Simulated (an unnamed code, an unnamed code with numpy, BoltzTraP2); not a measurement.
# CdCl2: Seebeck coefficient, 600 K against p-type doping, fitted and tested on a withheld row

System: CdCl2, 1 Cd and 2 Cl in the cell, space group P-4m2. Cell as run: a = 3.986, b = 3.986, c = 5.658 Å, angles 90.0, 90.0, 90.0°, 3 atoms. From the study “Band extrema and thermoelectric coefficients of CdCl2”.

Method: DFT PBEsol, scalar-relativistic, plane waves, PAW (unnamed code). Settings shared by all rows: cutoff 420 eV. Semilocal functionals usually give gaps that are too small, and light masses that are too light along with them. Spin–orbit coupling is left out, which can shift and split bands of the heavier elements.

Boltzmann transport in rigid bands with a constant relaxation time, without phonon drag. Mean of the diagonal.

Computed values, one withheld:

```tsv
p-type doping (cm⁻³)	Seebeck coefficient, 600 K (μV/K)
1.000e17	1011.7
1.000e18	813.3
3.000e18	718.6
1.000e19	?
3.000e19	520.5
1.000e20	417.6
3.000e20	325.2
1.000e21	228.2
```

What Seebeck coefficient, 600 K should the row at p-type doping = 1.000e19 cm⁻³ hold? Fit a suitable law to the other rows.

**Law.** For a non-degenerate semiconductor the Seebeck coefficient moves by (k/e) ln 10 = 198 μV/K for each decade of carriers, a straight line in log10 n. Only rows with |S| over 200 μV/K (a picked bound, near the onset of degeneracy) and past any maximum of |S| are used. In symbols, S = c0 + c1 log10 n, with Seebeck coefficient, 600 K in μV/K.

**Fit.** Least squares on 7 rows: the means are 19.2044 for log10 n and 576.443 for the value; the sums about the means are Sxx = 12.39 and Sxy = -2434.82. So c1 = Sxy/Sxx = -196.514 and c0 = 576.443 − c1 × 19.2044 = 4350.38.

```tsv
p-type doping (cm⁻³)	log10 n	computed	fit	computed − fit
1.000e17	17	1011.7	1009.64	2.06
1.000e18	18	813.3	813.13	0.17
3.000e18	18.477	718.6	719.39	-0.79
3.000e19	19.477	520.5	522.88	-2.38
1.000e20	20	417.6	420.10	-2.50
3.000e20	20.477	325.2	326.36	-1.16
1.000e21	21	228.2	223.59	4.61
```

The slope is -197 μV/K a decade, 99 % of the non-degenerate 198.

**Prediction.** At p-type doping = 1.000e19 cm⁻³, log10 n = 19, so the law predicts 616.61 μV/K. The computed value is 615.0 μV/K, 1.61 below the prediction (0.3 % of it). The row lies between fitted rows, so this is an interpolation. The miss is smaller than the rms residual of the fit, 2.37.

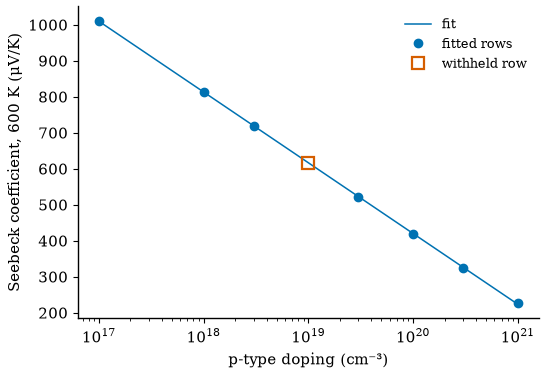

The rows, the fitted law and the withheld row.

Measured cost of this study's runs, whether or not they are used above (unnamed code, PBEsol, CdCl2, 3 atoms, cutoff 420 eV), all on 2 threads of Arm Neoverse V2, shared host:

| run | k-mesh | dense mesh | runs | wall time |
| --- | --- | --- | --- | --- |
| SCF | 4×4×4 | – | 1 | 1.8 s |
| cell relaxation | 6×6×4 | – | 2 | 5.5 to 23 s each |
| SCF, dense-mesh levels and bands, from a saved state | 6×6×4 | 14×14×10 | 1 | 21 s |
| SCF and states at listed k-points, from a saved state | 6×6×4 | – | 1 | 10 s |

[Launcher and loader lines and one remark on files are left out of these logs.]

[Logs are printed without paths, hosts, clocks, repeated set-up lines and the standing remarks that a program may print on its own settings, such as how far it seeks lower states.]

[Hosts, paths, dates, database ids (printed as entryN), source tags and the programs' standing remarks are cut or masked in the printed files.]
